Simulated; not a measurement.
# Grüneisen parameters and expansion of SnTe (Fm-3m)

Aim: how the vibrations of SnTe shift with volume, and the expansion that follows.

Program: an electronic-structure code. Level of theory: DFT LDA, scalar-relativistic, plane waves, PAW; PAW set soft_1. Results are calculated unless marked as measured.

The database entry behind the starting cell differs from later determinations by our own check (about 0.3 % short), so it need not match the best structure at ambient conditions.

### 1. The starting structure

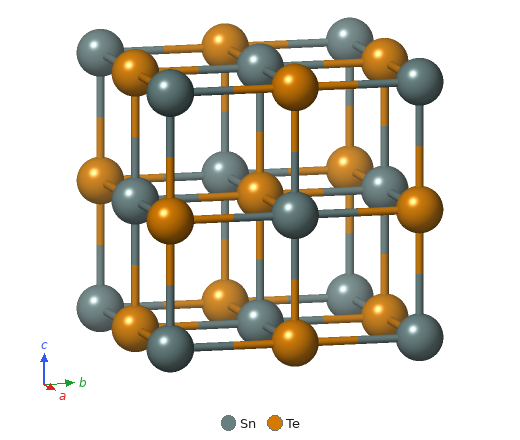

The starting structure, seen slightly off an axis (tin teal, tellurium orange). This picture shows the conventional cell, with its axes. Some periodic images of atoms are drawn too.

### 2. Probe on a coarse mesh

A cheap single point shows whether the cell is a metal or an insulator and how far it is from rest; that sets the k-mesh and the occupations of what follows.

input.yaml reads:

```yaml
crystal:
  lattice:
    - [0.0, 3.15085, 3.15085]
    - [3.15085, 0.0, 3.15085]
    - [3.15085, 3.15085, 0.0]
  atoms:
    - { symbol: Sn, position: [0.0, 0.0, 0.0] }
    - { symbol: Te, position: [0.5, 0.5, 0.5] }
kpoints:
  mp_grid: { grid: [6, 6, 6] }
hamiltonian:
  xc: lda
  pseudopotentials: { kind: paw, paw: { folder: soft_1 }, xc_functional: pbe }
scf:
  occupations: { method: gaussian, width: 0.1 }
  lower_state_search: "off"
output:
  forces: true
  stress: true
  eigenvalues: true
```

Launch:

```
$ dft run input.yaml --threads 8 --pin off --max-ram 16384MiB --backend cpu --events-out ev --progress --plain --runs-dir out
```

Numbers of over 12 decimals in the logs are rounded to 6 here.

Log:

```text
Engine: dft, aarch64-unknown-linux-gnu
Pseudopotentials: kind: paw
Pseudopotential: Sn, paw, valence charge 14, recommended cutoff 420 eV (normal), soft_1/Sn.paw
Pseudopotential: Te, paw, valence charge 16, recommended cutoff 420 eV (normal), soft_1/Te.paw
Functional definition: SPW92
  exchange = slater_x
  correlation = pw_c
Crystal: 2 atoms, lattice volume = 62.562 Å³
Basis set: ecut = 420 eV, 1243 PW (Γ)
Bands: 19, of which v1, the nominal top of the filled ones, is band 15 counted from 1 (14 counted from 0)
Symmetry: 48 space group operations
Space group: Fm-3m (ITA 225), of the structure as read, at distance tolerance 4.0e-5 Å
k-points: 16 of 216
Non-local potential: Sn, projectors of the file, l = 0: 2, l = 1: 2, l = 2: 2, l = 3: 1
Non-local potential: Te, projectors of the file, l = 0: 2, l = 1: 2, l = 2: 2, l = 3: 1
PAW form: soft (Blöchl's): semilocal exchange-correlation on the pseudo side does not see the compensation charge
PAW frozen core: Sn, regenerated for the run's functional, and the local potential with it (the file was generated under x = pbe(κ = 0.804, μ = 0.219515), c = pbe(β = 0.066725))
PAW frozen core: Te, regenerated for the run's functional, and the local potential with it (the file was generated under x = pbe(κ = 0.804, μ = 0.219515), c = pbe(β = 0.066725))
PAW one-centre angular grid: Sn, 590 points (default); XC on 64 Gauss nodes
PAW one-centre angular grid: Te, 590 points (default); XC on 64 Gauss nodes
Initial density: superposition of atomic densities (chi_scale 0.1, normalization cell, long waves kept (reshape's long-wave potential 0.00 eV rms))
Initial wavefunctions: pseudopotential atomic-orbital guess
Functional: x = slater, c = lda
SCF iter   1: F=—  HF=-12707.419399 eV  |F-HF|=—  |Δ(HF+E_count)|=         —  Δρ=1.04e-2  dr2=7.71e-2  ethr=3.10e-3  ⟨swp⟩=7.3  Hψ=1745  notcnv=0
preconditioner: auto → Kerker (q_TF=auto, 2.414 Å⁻¹)  [metal: Δε(μ)=0.094 eV  Ē_g=8.702 eV  σ=0.100 eV  W_gap=0.50  n_scr=14 (ndim 8)  ℏωp=14.8 eV  f_vac=0.000  D(μ)=0.33/eV (n_scr^D=0)]
SCF iter   2: F=—  HF=-12707.408619 eV  |F-HF|=—  |Δ(HF+E_count)|=   1.08e-2  Δρ=6.72e-3  dr2=3.51e-2  ethr=2.57e-4  ⟨swp⟩=1.2  Hψ=437  notcnv=0
SCF iter   3: F=—  HF=-12707.402818 eV  |F-HF|=—  |Δ(HF+E_count)|=   5.80e-3  Δρ=1.28e-3  dr2=1.48e-3  ethr=1.17e-4  ⟨swp⟩=2.2  Hψ=546  notcnv=0
SCF iter   4: F=—  HF=-12707.402907 eV  |F-HF|=—  |Δ(HF+E_count)|=   8.86e-5  Δρ=3.57e-4  dr2=1.26e-4  ethr=4.94e-6  ⟨swp⟩=1.6  Hψ=319  notcnv=0
SCF iter   5: F=—  HF=-12707.402936 eV  |F-HF|=—  |Δ(HF+E_count)|=   2.93e-5  Δρ=1.20e-4  dr2=1.31e-5  ethr=4.19e-7  ⟨swp⟩=2.2  Hψ=453  notcnv=0
SCF iter   6: F=—  HF=-12707.402929 eV  |F-HF|=—  |Δ(HF+E_count)|=   7.05e-6  Δρ=3.73e-5  dr2=1.08e-6  ethr=4.36e-8  ⟨swp⟩=2.0  Hψ=460  notcnv=0
SCF iter   7: F=-12707.402929 eV  HF=-12707.402929 eV  |F-HF|=1.93e-8  |Δ(HF+E_count)|=   2.00e-8  Δρ=7.47e-6  dr2=3.32e-8  ethr=3.33e-10  ⟨swp⟩=4.8  Hψ=1633  notcnv=0
SCF 1 converged in 7 iterations: F = -12707.402929 eV  dr2 = 3.32e-8
  greatest PAW one-centre occupation: 0.999 electrons in one spin orbital (limit 2), on the Te atom at site 1 (counted from 0), in its partial waves of l = 2
SCF converged after 7 iterations
Free energy (F): -12707.402929 eV
Harris-Foulkes:  -12707.402929 eV  (|F-HF|=1.93e-8)
Internal energy: -12707.401348 eV  (E = F + TS)
E sigma→0 (E₀):  -12707.402139 eV
Entropy (-TS):   -0.001581 eV (-0.791 meV/atom)
Fermi energy:    9.357435 eV
--- Per-component energies (eV) ---
  E_band       = -361.017430
  E_kinetic    = 340.949170
  E_local      = -2692.690743  (includes V_loc(G=0)·N_el)
  E_nonlocal   = 221.124548
  E_hartree    = 1337.614066
  E_xc         = -247.230486
  E_vxc        = -183.832627  (∫ρ·V_xc dr)
  E_paw        = -8742.781262  (= ΣΔE_a)
  E_vpaw       = -721.789107  (= ΣTr[D̂ρ^β])
  E_aug_tail   = 0.000352  (compensation charges beyond the density's cutoff)
  E_ewald      = -2925.490525
  E_core_change = 1.103533  (= ΣΔE_core)
  E_smearing   = -0.001581  (= −TS)
  E_closure    = -0.000000  (closes the sum)
  Σ components = -12707.402929   (vs F -12707.402929, Δ=0.00e0)
--- Forces (eV/Å), atoms counted from 1 ---
  atom   1  Sn    -0.00000000    -0.00000000    -0.00000000
  atom   2  Te     0.00000000    -0.00000000    -0.00000000
  max |Σ_I F_I| component: 3.14e-29 eV/Å
--- Stress (GPa, compression-positive) ---
       -1.509574       0.000000      -0.000000
        0.000000      -1.509574      -0.000000
        0.000000      -0.000000      -1.509574
  P = ⅓ Tr σ = -1.5096 GPa (-15.096 kbar)
--- Band table (eV; the first three rows and the last of 16) ---
  k-point 0: bands = [... 11 lower, 4.5082, 7.2456, 7.2456, 7.2456, 12.6486, 12.6486, 12.6486, 14.1959]
  k-point 1: bands = [... 11 lower, 3.4470, 7.2910, 7.2910, 7.9375, 11.6339, 11.6339, 11.6521, 14.1378]
  k-point 2: bands = [... 11 lower, 1.8092, 7.4532, 7.4532, 8.7041, 10.2966, 10.2966, 10.3094, 15.2210]
  k-point 15: bands = [... 11 lower, 2.0803, 4.1583, 5.0369, 7.4709, 11.4331, 12.8365, 14.6801, 14.9041]
```

The job ended after 0.95 s (8 threads of Arm Neoverse V1, shared host; peak memory 0.33 GiB).

The column dr2 measures how far the density is from self-consistency, as an energy; F and HF (Harris–Foulkes) agree once it is small.

Numbers from this step:

```
pressure          : -1.510 GPa
volume per atom   : 31.28 Å³/atom
gap on the k-mesh : 0.1056 eV
```

The start is under -1.5 GPa at this level and looks like an insulator or semiconductor on this mesh.

### 3. Finding the static equilibrium

The vibrations must be taken about the equilibrium of this functional, not about the starting cell, so the structure is relaxed.

input.yaml, the sections that differ from step 2:

```yaml
kpoints:
  mp_grid: { grid: [10, 10, 10] }
scf:
  occupations: { method: gaussian, width: 0.01 }
  lower_state_search: "off"
relax:
  adjacent_minimum: "off"
  f_tol: 0.005
  max_steps: 80
  cell: { stress_tol: 0.05 }
# crystal, hamiltonian, output: as in step 2
```

Log:

```text
[...]
Crystal: 2 atoms, lattice volume = 62.562 Å³
Basis set: ecut = 420 eV, 1243 PW (Γ)
Bands: 19, of which v1, the nominal top of the filled ones, is band 15 counted from 1 (14 counted from 0)
Symmetry: 48 space group operations
[...]
k-points: 47 of 1000
[...]
SCF iter   1: F=—  HF=-12707.416637 eV  |F-HF|=—  |Δ(HF+E_count)|=         —  Δρ=1.06e-2  dr2=7.94e-2  ethr=3.10e-3  ⟨swp⟩=7.5  Hψ=5309  notcnv=0
[...]
SCF iter   6: F=-12707.400880 eV  HF=-12707.400880 eV  |F-HF|=2.02e-8  |Δ(HF+E_count)|=   1.71e-7  Δρ=5.10e-6  dr2=1.23e-8  ethr=3.33e-10  ⟨swp⟩=6.6  Hψ=4552  notcnv=0
SCF 1 converged in 6 iterations: F = -12707.400880 eV  dr2 = 1.23e-8
[...]
relax step   1: F+E_penalty+E_count = -12707.40087974 eV  Δ(F+E_penalty+E_count) = +0.000e0 eV  max|allowed force component| = 2.005e-29 eV/Å  Δτ_max = 0.0000 Å  P = -1.497 GPa  Ω = 62.562 Å³  (6 SCF iters, dr2 threshold 1.00e-7 eV, accepted)
Crystal: 2 atoms, lattice volume = 59.871 Å³
Basis set: ecut = 420 eV, 1211 PW (Γ)
[...]
iter 1 solved again at ethr=5.54e-6 eV; its pass at ethr=3.10e-3 eV (dr2=1.66e-3 eV) is discarded
[...]
SCF iter   6: F=-12707.409257 eV  HF=-12707.409257 eV  |F-HF|=4.00e-11  |Δ(HF+E_count)|=   3.21e-9  Δρ=3.53e-7  dr2=6.73e-11  ethr=2.06e-11  ⟨swp⟩=2.1  Hψ=3179  notcnv=0
SCF 2 converged in 6 iterations: F = -12707.409257 eV  dr2 = 6.73e-11
relax step   2: F+E_penalty+E_count = -12707.40925671 eV  Δ(F+E_penalty+E_count) = -8.377e-3 eV  max|allowed force component| = 8.382e-30 eV/Å  Δτ_max = 0.0000 Å  P = +0.641 GPa  Ω = 59.871 Å³  energy of the carried Pulay correction = +4.559e-4 eV  (6 SCF iters, dr2 threshold 2.00e-7 eV, accepted)
Crystal: 2 atoms, lattice volume = 60.653 Å³
[...]
SCF iter   6: F=-12707.410579 eV  HF=-12707.410579 eV  |F-HF|=8.37e-11  |Δ(HF+E_count)|=  2.29e-10  Δρ=2.54e-7  dr2=9.63e-11  ethr=2.66e-12  ⟨swp⟩=1.0  Hψ=2700  notcnv=0
SCF 3 converged in 6 iterations: F = -12707.410579 eV  dr2 = 9.63e-11
relax step   3: F+E_penalty+E_count = -12707.41057932 eV  Δ(F+E_penalty+E_count) = -1.323e-3 eV  max|allowed force component| = 5.443e-29 eV/Å  Δτ_max = 0.0000 Å  P = -0.035 GPa  Ω = 60.653 Å³  energy of the carried Pulay correction = +3.200e-4 eV  (6 SCF iters, dr2 threshold 2.00e-7 eV, accepted)
[...]
SCF iter   1: F=—  HF=-12707.410271 eV  |F-HF|=—  |Δ(HF+E_count)|=         —  Δρ=3.01e-5  dr2=1.02e-7  ethr=3.78e-7  ⟨swp⟩=3.0  Hψ=7804  notcnv=0
eigensolver tolerance schedule: the retry pair's looser diagonalisation over-reported the residual by 1107.41 of it (diagonalisation noise at 0.16 of the residual, at the tolerance the schedule requests for it); recorded, not acted on — ethr = c·dr2/N_el stays at c = 1.0e-1
[...]
SCF iter   2: F=—  HF=-12707.410271 eV  |F-HF|=—  |Δ(HF+E_count)|=   4.07e-7  Δρ=1.33e-5  dr2=1.78e-8  ethr=3.41e-10  ⟨swp⟩=2.1  Hψ=1610  notcnv=0
[...]
SCF iter   6: F=-12707.410271 eV  HF=-12707.410271 eV  |F-HF|=0.00e0  |Δ(HF+E_count)|=    0.00e0  Δρ=7.60e-9  dr2=1.85e-14  ethr=1.00e-12  ⟨swp⟩=4.5  Hψ=3686  notcnv=0
SCF 4 converged in 6 iterations: F = -12707.410271 eV  dr2 = 1.85e-14
relax step   4: F+E_penalty+E_count = -12707.41027129 eV  Δ(F+E_penalty+E_count) = +3.080e-4 eV  max|allowed force component| = 4.917e-29 eV/Å  Δτ_max = 0.0000 Å  P = -0.036 GPa  Ω = 60.653 Å³  stress off target by 3.64e-2 GPa  SCF on the basis re-selected at this cell (its energy is not comparable with the rows above)  (6 SCF iters)
basis re-selected at this cell: Δ(F+E_penalty+E_count) = +3.080e-4 eV, ΔP = -0.002 GPa vs the last step (what re-selecting the basis moved, of the pressure what is left beyond the Pulay correction that the steps carried, after the strain that the cell walked since its last selection, with what the two solves' SCF thresholds leave and, on support functions, any second-order correction that the steps lacked; it is no m [...]
SCF converged after 6 iterations
Free energy (F): -12707.410271 eV
[...]
Internal energy: -12707.410271 eV  (E = F + TS)
E sigma→0 (E₀):  -12707.410271 eV
Fermi energy:    9.866454 eV
[...]
--- Stress (GPa, compression-positive) ---
       -0.036376      -0.000000      -0.000000
       -0.000000      -0.036376      -0.000000
       -0.000000      -0.000000      -0.036376
  P = ⅓ Tr σ = -0.0364 GPa (-0.364 kbar)
--- Band table (eV; the first three rows and the last of 47) ---
  k-point 0: bands = [... 11 lower, 5.1161, 7.6415, 7.6415, 7.6415, 13.1979, 13.1979, 13.1979, 14.6239]
  k-point 1: bands = [... 11 lower, 4.6008, 7.6567, 7.6567, 8.0124, 12.7221, 12.7221, 12.7401, 14.5285]
  k-point 2: bands = [... 11 lower, 3.5740, 7.7099, 7.7099, 8.6176, 11.8293, 11.8293, 11.8826, 14.6717]
  k-point 46: bands = [... 11 lower, 2.3554, 4.5791, 5.1374, 8.4824, 11.2619, 13.7288, 15.1598, 15.5438]
--- Relaxed structure (3 steps of the walk, 3 accepted, 1 SCFs on fresh bases) ---
  F+E_penalty+E_count = -12707.41027129 eV   max|allowed force component| = 4.917e-29 eV/Å   (the final SCF, on the basis selected at the relaxed cell)
  cell:  # Å, volume = 60.6529 Å³
    - [0, 3.118463, 3.118463]
    - [3.118463, 0, 3.118463]
    - [3.118463, 3.118463, 0]
  atoms:
    - { symbol: Sn, position: [0, 0, 0] }
    - { symbol: Te, position: [0.500000, 0.500000, 0.500000] }
```

Run time: 2.5 s. Hardware: 8 threads; peak memory 0.41 GiB; 16 s of CPU time.

Step by step:

| step | energy less that of the first step (eV) | largest force component (eV/Å) | pressure (GPa) | volume (Å³) |
| --- | --- | --- | --- | --- |
| 1 | 0.0000 | 0.0000 | -1.50 | 62.56 |
| 2 | -0.0084 | 0.0000 | 0.64 | 59.87 |
| 3 | -0.0097 | 0.0000 | -0.03 | 60.65 |
| 4* | -0.0094 | 0.0000 | -0.04 | 60.65 |

Relaxation steps marked * repeat the geometry before them on a plane-wave basis chosen anew for their cell, so energy and pressure can jump there.

Forces are held to the 48 operations that the run works with; a distortion that breaks them can't arise in this run.

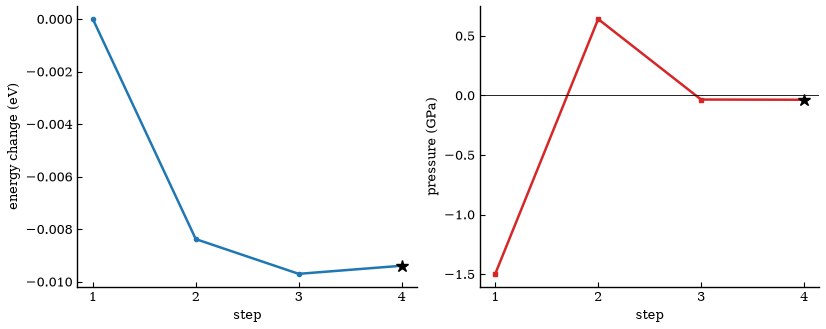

Energy and pressure along the relaxation. Stars mark steps on a basis chosen anew.

| conventional cell, symmetrised | before | after | change |
| --- | --- | --- | --- |
| a (Å) | 6.302 | 6.237 | -1.0 % |
| b (Å) | 6.302 | 6.237 | -1.0 % |
| c (Å) | 6.302 | 6.237 | -1.0 % |
| volume (Å³/atom) | 31.28 | 30.33 | -3.1 % |

Final coordinates:

```xyz
2
Lattice="0.0000 3.1185 3.1185 3.1185 0.0000 3.1185 3.1185 3.1185 0.0000" Properties=species:S:1:pos:R:3 pbc="T T T"
Sn    0.0000    0.0000    0.0000
Te    3.1185    3.1185    3.1185
```

Numbers from this step:

```yaml
pressure: -0.03638 GPa
gap_on_the_k_mesh: 0.1962 eV
volume_per_atom: 30.33 Å³/atom
```

The relaxation ends with a pressure of -0.04 GPa.

### 4. Tight relaxation

The thresholds are tightened for a last relaxation ahead of the phonons, and where mesh or smearing change with them the cell follows.

input.yaml, the sections that differ from step 3:

```yaml
crystal:
  lattice:
    - [0.0, 3.1184625024, 3.1184625024]
    - [3.1184625024, 0.0, 3.1184625024]
    - [3.1184625024, 3.1184625024, 0.0]
  atoms:
    - { symbol: Sn, position: [0.0, 0.0, 0.0] }
    - { symbol: Te, position: [0.5, 0.5, 0.5] }
kpoints:
  mp_grid: { grid: [12, 12, 12] }
relax:
  adjacent_minimum: "off"
  f_tol: 0.001
  max_steps: 60
  cell: { stress_tol: 0.01 }
# hamiltonian, scf, output: as in step 3
```

Log:

```text
[...]
Crystal: 2 atoms, lattice volume = 60.653 Å³
Basis set: ecut = 420 eV, 1243 PW (Γ)
Bands: 19, of which v1, the nominal top of the filled ones, is band 15 counted from 1 (14 counted from 0)
Symmetry: 48 space group operations
[...]
k-points: 72 of 1728
[...]
k-point 71: bands = [... 11 lower, 2.2951, 4.8490, 4.8490, 9.0360, 10.6562, 14.4889, 14.4889, 16.0013]
--- Relaxed structure (3 steps of the walk, 3 accepted, 1 SCFs on fresh bases) ---
[...]
cell:  # Å, volume = 60.6169 Å³
    - [0, 3.117845, 3.117845]
    - [3.117845, 0, 3.117845]
    - [3.117845, 3.117845, 0]
  atoms:
    - { symbol: Sn, position: [0, 0, 0] }
    - { symbol: Te, position: [0.5, 0.5, 0.5] }
[key lines of the parts left out:]
SCF converged after 9 iterations
Free energy (F): -12707.410450 eV
Fermi energy:    9.876848 eV
P = ⅓ Tr σ = -0.0001 GPa (-0.001 kbar)
```

Run time: 3.3 s. Hardware: 8 threads; peak memory 0.44 GiB.

Little changed from the start: no atom moved by 0.005 Å and no cell edge by 0.1 %.

Numbers from this step:

- pressure: -5.84e-5 GPa
- gap on the k-mesh: 0.1982 eV
- volume per atom: 30.31 Å³/atom

The residual pressure is -5.8e-5 GPa, small enough for phonons.

(Part 1 of 3 ends here.)

[Logs are printed without paths, hosts, clocks, repeated set-up lines and the standing remarks that a program may print on its own settings, such as how far it seeks lower states.]

[Hosts, paths, dates, database ids (printed as entryN), source tags and the programs' standing remarks are cut or masked in the printed files.]

[A step with changed settings may run another functional than the one named; its input shows which.]

[Pressures of single members of a volume series are the stress at the run's cutoff; with an incomplete basis they can lie off −dE/dV of the same runs, and they are not shown converged.]
